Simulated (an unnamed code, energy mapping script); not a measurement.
# CrPdO2: exchange couplings from total energies, part 2 of 3

Wanted: the magnetic order of CrPdO2, its couplings and an estimate of its ordering temperature, by PBEsol+U (1.16 eV).

PBEsol with U = 1.16 eV on Cr d, ortho-atomic projectors; plane waves, U on orthogonalised atomic orbitals unless named otherwise, collinear spin, no spin–orbit coupling.

So far. Step 4 (Order 1: parallel, cell A of 8 atoms): The run ends ferromagnetic.

## (5) Run 2 (compensated +−; cell A, 8 atoms)

This order reverses 4 of the 6 neighbours at 2.94 Å, 4 of the 6 neighbours at 5.10 Å and 4 of the 6 neighbours at 6.25 Å, counted for an average magnetic atom.

File input.yaml:

```yaml
crystal:
  lattice:
    - [-1.47205629, 2.549676286, 0.0]
    - [-4.41616887, -2.549676286, 0.0]
    - [1.47205629, 0.849892095, 6.01939764]
  atoms:
    - { symbol: Cr, position: [0.5, 0.0, 0.5], spin: 3.0 }
    - { symbol: Cr, position: [0.0, 0.5, 0.5], spin: -3.0 }
    - { symbol: Pd, position: [0.5, 0.5, 0.0] }
    - { symbol: Pd, position: [0.0, 0.0, 0.0] }
    - { symbol: O, position: [0.5, 0.38867409, 0.66602227] }
    - { symbol: O, position: [0.0, 0.88867409, 0.66602227] }
    - { symbol: O, position: [0.5, 0.61132591, 0.33397773] }
    - { symbol: O, position: [0.0, 0.11132591, 0.33397773] }
magnetization:
  spin_polarized: true
kpoints:
  mp_grid: { grid: [13, 8, 7] }
hamiltonian:
  xc: pbesol
  hubbard:
    sites:
      - { species: Cr, l: d, u_eff: 1.16 }
      - { site: 0, l: d, u_eff: 1.16, starting_ns: [{ spin: up, occupation_matrix: cr1_major }, { spin: down, occupation_matrix: cr1_minor }] }
      - { site: 1, l: d, u_eff: 1.16, starting_ns: [{ spin: up, occupation_matrix: cr1_minor }, { spin: down, occupation_matrix: cr1_major }] }
    projectors: ortho-atomic
    occupation_matrices:
      cr1_major:
        matrix:
          - [0.968, 0.0, 0.0, 0.0, 0.0]
          - [0.0, 0.573, 0.0, 0.0, -0.287]
          - [0.0, 0.0, 0.573, -0.287, 0.0]
          - [0.0, 0.0, -0.287, 0.754, 0.0]
          - [0.0, -0.287, 0.0, 0.0, 0.754]
      cr1_minor:
        matrix:
          - [0.096, 0.0, 0.0, 0.0, 0.0]
          - [0.0, 0.199, 0.0, 0.0, 0.072]
          - [0.0, 0.0, 0.199, 0.072, 0.0]
          - [0.0, 0.0, 0.072, 0.163, 0.0]
          - [0.0, 0.072, 0.0, 0.0, 0.163]
scf:
  occupations: { method: fermi_dirac, width: 0.05 }
output:
  eigenvalues: true
  write_density: true
  write_potential: true
  elf: true
  volumetric_format: npy
```

The run is started by

```
$ dft run input.yaml --threads 4 --pin off --max-ram 8192MiB --backend cpu --events-out ev --progress --plain --runs-dir out
```

Numbers of over 12 decimals in the logs are rounded to 6 here.

What it wrote:

```text
[...]
Crystal: 8 atoms, lattice volume = 90.370 Å³
Basis set: ecut = 420 eV, 1759 PW (Γ)
Bands: 57, of which v1, the nominal top of the filled ones, is band 44 counted from 1 (43 counted from 0)
Symmetry: 4 space group operations
[...]
k-points: 203 of 728
[...]
Starting moments: Σ|m| = 6 μB on 2 of 8 sites
Starting magnetic order: antiferromagnet; a translation exchanges its spin sublattices: spin-degenerate at every k-point
[...]
SCF iter   1: F=—  HF=-22755.287734 eV  |F-HF|=—  |Δ(HF+E_count)|=         —  Δρ=6.48e-2 (↑6.48e-2 ↓6.48e-2)  dr2=1.43e1  dr2_m=5.41e-1  M=0.000 μB ∫|m|=6.196 μB  β_m=1.00  ethr=3.10e-3  ⟨swp⟩=5.8  Hψ=37970  notcnv=0  defer=57
[...]
SCF iter  14: F=-22754.349934 eV  HF=-22754.349934 eV  |F-HF|=1.13e-8  |Δ(HF+E_count)|=   6.56e-8  Δρ=1.81e-6 (↑1.81e-6 ↓1.81e-6)  dr2=1.76e-8  dr2_m=8.51e-10  M=0.000 μB ∫|m|=5.972 μB  ethr=1.14e-10  ⟨swp⟩=8.7  Hψ=31959  notcnv=0
SCF 1 converged in 14 iterations: F = -22754.349934 eV  dr2 = 1.76e-8
[...]
SCF converged after 14 iterations
Magnetization: 0.0000 μB (44.0000 up, 44.0000 down)
Absolute magnetization: 5.9876 μB (∫|ρ↑−ρ↓|, with the PAW one-centre terms)
[...]
Per-site moments (μB) at R_I (Å): [(2.309528, 0.813365), (-2.309528, 0.813365), (-0.010791, 0.829267), (0.010791, 0.829267), (0.00214097, 0.813365), (-0.00214097, 0.813365), (0.00214097, 0.813365), (-0.00214097, 0.813365)]
Free energy (F): -22754.349934 eV
[...]
Internal energy: -22754.340494 eV  (E = F + TS)
E sigma→0 (E₀):  -22754.345214 eV
Entropy (-TS):   -0.009440 eV (-1.180 meV/atom)
Fermi energy:    13.492641 eV
[...]
--- Specified on-site occupations, and those of the state reported ---
  electrons in the specified blocks: 8.8840 specified, 8.8871 found
[...]
--- Band table (eV; the first three rows and the last of 406) ---
  k-point 0 ↑: bands = [... 40 lower, 12.2168, 12.4956, 12.5687, 13.1315, 13.9743, 15.4630, 15.7461, 15.9414, ... 9 higher]
  k-point 1 ↑: bands = [... 40 lower, 12.3218, 12.5388, 12.6116, 13.1315, 14.0243, 15.5337, 15.7337, 15.9600, ... 9 higher]
  k-point 2 ↑: bands = [... 40 lower, 12.5585, 12.6925, 12.7133, 13.1314, 14.1486, 15.5483, 15.7019, 16.0031, ... 9 higher]
  k-point 202 ↓: bands = [... 40 lower, 12.6116, 13.1014, 13.1017, 14.1623, 14.1855, 15.5629, 15.9200, 16.4466, ... 9 higher]
Occupation matrices written to <dir>
```

Elapsed: 25 s, on 4 threads of Arm Neoverse V2, shared host; peak memory 1.6 GiB; 99 s of CPU time.

Spin moment in the sphere by atom:

```
atom  spin moment in the sphere (μB)
 Cr1                            2.31
 Cr2                           -2.31
 Pd3                           -0.01
 Pd4                            0.01
  O5                            0.00
  O6                            0.00
  O7                            0.00
  O8                            0.00
```

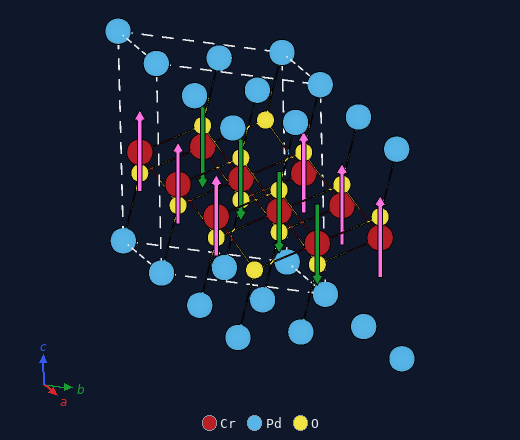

Spin moment in the sphere as arrows, the longest 2.31 μB. Up and down stand for the sign. Arrows give size and sign along the axis of quantisation, drawn up and down the page. The two directions have two colours. Bonds to atoms that aren't drawn are left out. 3×1×1 cells are drawn. Some periodic images of atoms are drawn too.

The run ends antiferromagnetic, 28.40 meV a magnetic atom below the parallel order of its cell (energies taken at zero occupation width, not the printed F).

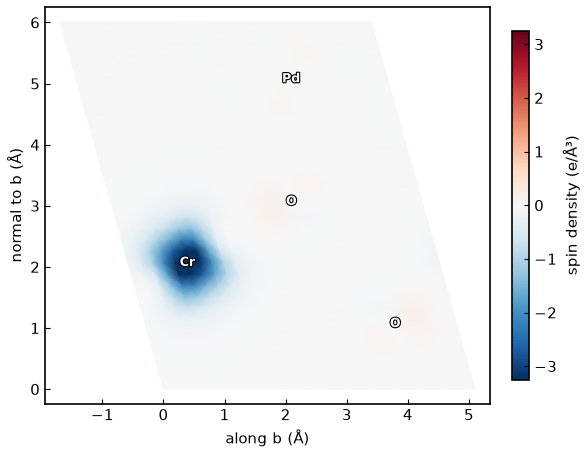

Spin density in the bc plane at fractional x = 0.000, with atoms of Cr and Pd and O within 0.2 Å of it. The map starts off the cell's origin, so that atoms lie inside it.

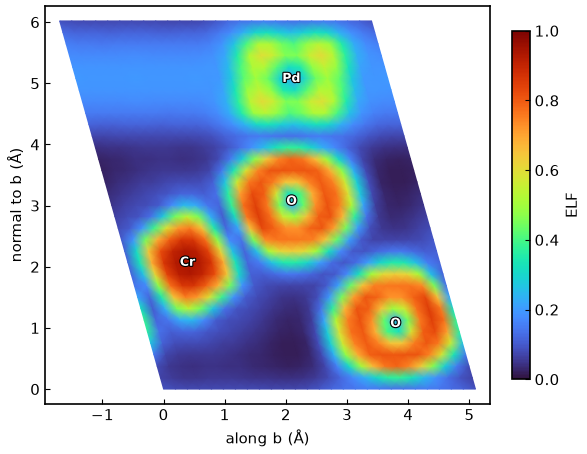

ELF in the bc plane at fractional x = 0.000, with atoms of Cr and Pd and O within 0.2 Å of it. It is the smooth field of the valence electrons, not physical close to the nuclei. The map starts off the cell's origin, so that atoms lie inside it.

## (6) Another try at this order

The input is changed once more, to see how this run answers a poor choice.

input.yaml, as its differences from that of step 5:

```diff
@@ -43,7 +43,5 @@
   occupations: { method: fermi_dirac, width: 0.05 }
+  mixing_beta: 400
+  max_iter: 60
 output:
   eigenvalues: true
-  write_density: true
-  write_potential: true
-  elf: true
-  volumetric_format: npy
```

What it wrote:

```text
Error: YAML parse error: error: line 44 column 3: unknown field `mixing_beta`, expected one of max_iter, algorithm, n_extra_bands, self_checks, convergence, lower_state_search, omitted_lower_state_checks, lower_solution_reach, mixing, occupations, eigensolver, initial_density, exx
  --> <input>:44:3
   |
42 | scf:
43 |   occupations: { method: fermi_dirac, width: 0.05 }
44 |   mixing_beta: 400
   |   ^ unknown field `mixing_beta`, expected one of max_iter, algorithm, n_extra_bands, self_checks, convergence, lower_state_search, omitted_lower_state_checks, lower_solution_reach, mixing, occupations, eigensolver, initial_density, exx
45 |   max_iter: 60
46 | output:
   |
```

It took 0.02 s on 4 threads; peak memory 0.024 GiB.

The input was rejected at the start.

The program's message: “Error: YAML parse error: error: line 44 column 3: unknown field `mixing_beta`, expected one of max_iter, algorithm, n_extra_bands, self_checks, convergence, lower_state_search, omitted_lower_state_che …”

The change that led to it: scf.mixing_beta = 400.

## (7) Run 3 (parallel; cell B, 12 atoms)

A new cell needs its own zero of energy.

File input.yaml:

```yaml
crystal:
  lattice:
    - [1.47205629, -2.549676286, 0.0]
    - [-1.47205629, -0.849892095, -6.01939764]
    - [5.88822516, 5.099352572, 0.0]
  atoms:
    - { symbol: Cr, position: [0.833333333, 0.5, 0.666666667], spin: 3.0 }
    - { symbol: Cr, position: [0.5, 0.5, 0.0], spin: 3.0 }
    - { symbol: Cr, position: [0.166666667, 0.5, 0.333333333], spin: 3.0 }
    - { symbol: Pd, position: [0.0, 0.0, 0.0] }
    - { symbol: Pd, position: [0.666666667, 0.0, 0.333333333] }
    - { symbol: Pd, position: [0.333333333, 0.0, 0.666666667] }
    - { symbol: O, position: [0.703775303, 0.33397773, 0.407550607] }
    - { symbol: O, position: [0.37044197, 0.33397773, 0.74088394] }
    - { symbol: O, position: [0.037108637, 0.33397773, 0.074217273] }
    - { symbol: O, position: [0.962891363, 0.66602227, 0.925782727] }
    - { symbol: O, position: [0.62955803, 0.66602227, 0.25911606] }
    - { symbol: O, position: [0.296224697, 0.66602227, 0.592449393] }
magnetization:
  spin_polarized: true
kpoints:
  mp_grid: { grid: [13, 7, 13] }
hamiltonian:
  xc: pbesol
  hubbard:
    sites:
      - { species: Cr, l: d, u_eff: 1.16 }
      - { site: 0, l: d, u_eff: 1.16, starting_ns: [{ spin: up, occupation_matrix: cr1_major }, { spin: down, occupation_matrix: cr1_minor }] }
      - { site: 1, l: d, u_eff: 1.16, starting_ns: [{ spin: up, occupation_matrix: cr1_major }, { spin: down, occupation_matrix: cr1_minor }] }
      - { site: 2, l: d, u_eff: 1.16, starting_ns: [{ spin: up, occupation_matrix: cr1_major }, { spin: down, occupation_matrix: cr1_minor }] }
    projectors: ortho-atomic
    occupation_matrices:
      cr1_major:
        matrix:
          - [0.968, 0.0, 0.0, 0.0, 0.0]
          - [0.0, 0.573, 0.0, 0.0, -0.287]
          - [0.0, 0.0, 0.573, -0.287, 0.0]
          - [0.0, 0.0, -0.287, 0.754, 0.0]
          - [0.0, -0.287, 0.0, 0.0, 0.754]
      cr1_minor:
        matrix:
          - [0.096, 0.0, 0.0, 0.0, 0.0]
          - [0.0, 0.199, 0.0, 0.0, 0.072]
          - [0.0, 0.0, 0.199, 0.072, 0.0]
          - [0.0, 0.0, 0.072, 0.163, 0.0]
          - [0.0, 0.072, 0.0, 0.0, 0.163]
scf:
  occupations: { method: fermi_dirac, width: 0.05 }
output:
  eigenvalues: true
```

What it wrote:

```text
[...]
Crystal: 12 atoms, lattice volume = 135.554 Å³
Basis set: ecut = 420 eV, 2647 PW (Γ)
Bands: 85, of which v1, the nominal top of the filled ones, is band 66 counted from 1 (65 counted from 0)
Symmetry: 12 space group operations
[...]
k-points: 322 of 1183
[...]
Starting moments: Σ|m| = 9 μB on 3 of 12 sites
[...]
k-point 1 ↑: bands = [... 62 lower, 12.2784, 12.4047, 12.5618, 12.6324, 12.6741, 12.6957, 12.7031, 13.0901, ... 15 higher]
  k-point 2 ↑: bands = [... 62 lower, 12.2800, 12.3179, 12.5749, 12.5837, 12.6190, 12.6701, 12.8067, 13.0403, ... 15 higher]
  k-point 321 ↓: bands = [... 62 lower, 13.8406, 15.7243, 15.7821, 15.9806, 16.2226, 16.5807, 16.6751, 16.6878, ... 15 higher]
Occupation matrices written to <dir>
[key lines of the parts left out:]
SCF converged after 19 iterations
Magnetization: 8.8229 μB (70.4114 up, 61.5886 down)
Free energy (F): -34131.443106 eV
Fermi energy:    13.449879 eV
```

The job ended after 4.6 min (4 threads; peak memory 5.1 GiB).

The run ends ferromagnetic. For each magnetic atom its energy differs from the parallel run of the first cell by -0.86 meV, an error that one common reference would have brought in.

## (8) Order 4: uncompensated ++−, cell B of 12 atoms

This order reverses 2.67 of the 6 neighbours at 2.94 Å, 4 of the 6 neighbours at 5.10 Å and 2.67 of the 6 neighbours at 6.25 Å, counted for an average magnetic atom.

input.yaml, as its differences from that of step 7:

```diff
@@ -8,3 +8,3 @@
     - { symbol: Cr, position: [0.5, 0.5, 0.0], spin: 3.0 }
-    - { symbol: Cr, position: [0.166666667, 0.5, 0.333333333], spin: 3.0 }
+    - { symbol: Cr, position: [0.166666667, 0.5, 0.333333333], spin: -3.0 }
     - { symbol: Pd, position: [0.0, 0.0, 0.0] }
@@ -29,3 +29,3 @@
       - { site: 1, l: d, u_eff: 1.16, starting_ns: [{ spin: up, occupation_matrix: cr1_major }, { spin: down, occupation_matrix: cr1_minor }] }
-      - { site: 2, l: d, u_eff: 1.16, starting_ns: [{ spin: up, occupation_matrix: cr1_major }, { spin: down, occupation_matrix: cr1_minor }] }
+      - { site: 2, l: d, u_eff: 1.16, starting_ns: [{ spin: up, occupation_matrix: cr1_minor }, { spin: down, occupation_matrix: cr1_major }] }
     projectors: ortho-atomic
```

What it wrote:

```text
[...]
Crystal: 12 atoms, lattice volume = 135.554 Å³
Basis set: ecut = 420 eV, 2647 PW (Γ)
Bands: 85, of which v1, the nominal top of the filled ones, is band 66 counted from 1 (65 counted from 0)
Symmetry: 4 space group operations
[...]
k-points: 322 of 1183
[...]
Starting moments: Σ|m| = 9 μB on 3 of 12 sites
[...]
k-point 1 ↑: bands = [... 62 lower, 12.4508, 12.4928, 12.6270, 12.6779, 12.7269, 13.0810, 13.1666, 15.0500, ... 15 higher]
  k-point 2 ↑: bands = [... 62 lower, 12.4283, 12.4786, 12.6225, 12.6360, 12.8451, 13.0646, 13.4424, 15.1145, ... 15 higher]
  k-point 321 ↓: bands = [... 62 lower, 13.0295, 13.8382, 14.0240, 14.1734, 15.5472, 15.8381, 16.0549, 16.2533, ... 15 higher]
Occupation matrices written to <dir>
[key lines of the parts left out:]
SCF converged after 16 iterations
Magnetization: 2.9479 μB (67.4739 up, 64.5261 down)
Free energy (F): -34131.504653 eV
Fermi energy:    13.486860 eV
```

Wall time 3.9 min (4 threads); peak memory 5.1 GiB; 15 min of CPU time.

The run ends ferrimagnetic, 21.05 meV a magnetic atom below the parallel order of its cell (energies taken at zero occupation width, not the printed F).

## (9) Parallel start in cell C (8 atoms)

The parallel order again, as the reference for this cell.

File input.yaml:

```yaml
crystal:
  lattice:
    - [-2.94411258, 0.0, 0.0]
    - [0.0, 5.099352572, 0.0]
    - [1.47205629, -0.849892095, -6.01939764]
  atoms:
    - { symbol: Cr, position: [0.25, 0.75, 0.5], spin: 3.0 }
    - { symbol: Cr, position: [0.75, 0.25, 0.5], spin: 3.0 }
    - { symbol: Pd, position: [0.0, 0.0, 0.0] }
    - { symbol: Pd, position: [0.5, 0.5, 0.0] }
    - { symbol: O, position: [0.666988865, 0.555662955, 0.33397773] }
    - { symbol: O, position: [0.166988865, 0.055662955, 0.33397773] }
    - { symbol: O, position: [0.833011135, 0.944337045, 0.66602227] }
    - { symbol: O, position: [0.333011135, 0.444337045, 0.66602227] }
magnetization:
  spin_polarized: true
kpoints:
  mp_grid: { grid: [14, 8, 14] }
hamiltonian:
  xc: pbesol
  hubbard:
    sites:
      - { species: Cr, l: d, u_eff: 1.16 }
      - { site: 0, l: d, u_eff: 1.16, starting_ns: [{ spin: up, occupation_matrix: cr1_major }, { spin: down, occupation_matrix: cr1_minor }] }
      - { site: 1, l: d, u_eff: 1.16, starting_ns: [{ spin: up, occupation_matrix: cr1_major }, { spin: down, occupation_matrix: cr1_minor }] }
    projectors: ortho-atomic
    occupation_matrices:
      cr1_major:
        matrix:
          - [0.968, 0.0, 0.0, 0.0, 0.0]
          - [0.0, 0.573, 0.0, 0.0, -0.287]
          - [0.0, 0.0, 0.573, -0.287, 0.0]
          - [0.0, 0.0, -0.287, 0.754, 0.0]
          - [0.0, -0.287, 0.0, 0.0, 0.754]
      cr1_minor:
        matrix:
          - [0.096, 0.0, 0.0, 0.0, 0.0]
          - [0.0, 0.199, 0.0, 0.0, 0.072]
          - [0.0, 0.0, 0.199, 0.072, 0.0]
          - [0.0, 0.0, 0.072, 0.163, 0.0]
          - [0.0, 0.072, 0.0, 0.0, 0.163]
scf:
  occupations: { method: fermi_dirac, width: 0.05 }
output:
  eigenvalues: true
```

What it wrote:

```text
[...]
Crystal: 8 atoms, lattice volume = 90.370 Å³
Basis set: ecut = 420 eV, 1759 PW (Γ)
Bands: 57, of which v1, the nominal top of the filled ones, is band 44 counted from 1 (43 counted from 0)
Symmetry: 8 space group operations
[...]
k-points: 429 of 1568
[...]
Starting moments: Σ|m| = 6 μB on 2 of 8 sites
[...]
k-point 1 ↑: bands = [... 40 lower, 12.2915, 12.2927, 12.3431, 12.5516, 12.6051, 12.8669, 13.0753, 14.2340, ... 9 higher]
  k-point 2 ↑: bands = [... 40 lower, 12.2870, 12.3680, 12.3693, 12.5522, 12.7162, 12.8607, 13.0752, 14.2241, ... 9 higher]
  k-point 428 ↓: bands = [... 40 lower, 13.8997, 14.0018, 15.4073, 15.5480, 16.6706, 16.6866, 16.7173, 16.7200, ... 9 higher]
Occupation matrices written to <dir>
[key lines of the parts left out:]
SCF converged after 19 iterations
Magnetization: 5.8723 μB (46.9361 up, 41.0639 down)
Free energy (F): -22754.298772 eV
Fermi energy:    13.470580 eV
```

Wall time 2.3 min (4 threads); peak memory 3.2 GiB; 8.9 min of CPU time.

The run ends ferromagnetic. For each magnetic atom its energy differs from the parallel run of the first cell by -2.85 meV, an error that one common reference would have brought in.

## (10) Run 6 (compensated +−; cell C, 8 atoms)

This order reverses 4 of the 6 neighbours at 2.94 Å, 4 of the 6 neighbours at 5.10 Å and 2 of the 6 neighbours at 6.25 Å, counted for an average magnetic atom.

input.yaml, as its differences from that of step 9:

```diff
@@ -7,3 +7,3 @@
     - { symbol: Cr, position: [0.25, 0.75, 0.5], spin: 3.0 }
-    - { symbol: Cr, position: [0.75, 0.25, 0.5], spin: 3.0 }
+    - { symbol: Cr, position: [0.75, 0.25, 0.5], spin: -3.0 }
     - { symbol: Pd, position: [0.0, 0.0, 0.0] }
@@ -24,3 +24,3 @@
       - { site: 0, l: d, u_eff: 1.16, starting_ns: [{ spin: up, occupation_matrix: cr1_major }, { spin: down, occupation_matrix: cr1_minor }] }
-      - { site: 1, l: d, u_eff: 1.16, starting_ns: [{ spin: up, occupation_matrix: cr1_major }, { spin: down, occupation_matrix: cr1_minor }] }
+      - { site: 1, l: d, u_eff: 1.16, starting_ns: [{ spin: up, occupation_matrix: cr1_minor }, { spin: down, occupation_matrix: cr1_major }] }
     projectors: ortho-atomic
```

What it wrote:

```text
[...]
Crystal: 8 atoms, lattice volume = 90.370 Å³
Basis set: ecut = 420 eV, 1759 PW (Γ)
Bands: 57, of which v1, the nominal top of the filled ones, is band 44 counted from 1 (43 counted from 0)
Symmetry: 4 space group operations
[...]
k-points: 429 of 1568
[...]
Starting moments: Σ|m| = 6 μB on 2 of 8 sites
[...]
k-point 1 ↑: bands = [... 40 lower, 12.3832, 12.4792, 12.5596, 13.1374, 14.2801, 15.2480, 15.6926, 15.8409, ... 9 higher]
  k-point 2 ↑: bands = [... 40 lower, 12.3343, 12.5253, 12.6030, 13.1374, 14.2219, 15.3578, 15.6969, 15.8914, ... 9 higher]
  k-point 428 ↓: bands = [... 40 lower, 12.5905, 13.1362, 13.1362, 14.2322, 14.2567, 15.4309, 15.8236, 16.4836, ... 9 higher]
Occupation matrices written to <dir>
[key lines of the parts left out:]
SCF converged after 15 iterations
Magnetization: 0.0000 μB (44.0000 up, 44.0000 down)
Free energy (F): -22754.361900 eV
Fermi energy:    13.572505 eV
```

Elapsed: 52 s, on 4 threads; peak memory 2.9 GiB; 3.4 min of CPU time.

The run ends antiferromagnetic, 31.42 meV a magnetic atom below the parallel order of its cell (energies taken at zero occupation width, not the printed F).

(Part 2 of 3 ends here.)

[Logs and program files are shortened in this print: banners, set-up blocks, solver, clock and traceback lines can be left out without a mark of their own.]

[Logs are printed without paths, hosts, clocks, repeated set-up lines and the standing remarks that a program may print on its own settings, such as how far it seeks lower states.]

[Hosts, paths, dates, database ids (printed as entryN), source tags and the programs' standing remarks are cut or masked in the printed files.]

[Where a cell is said to come from a database of computed structures, the database is the Materials Project.]
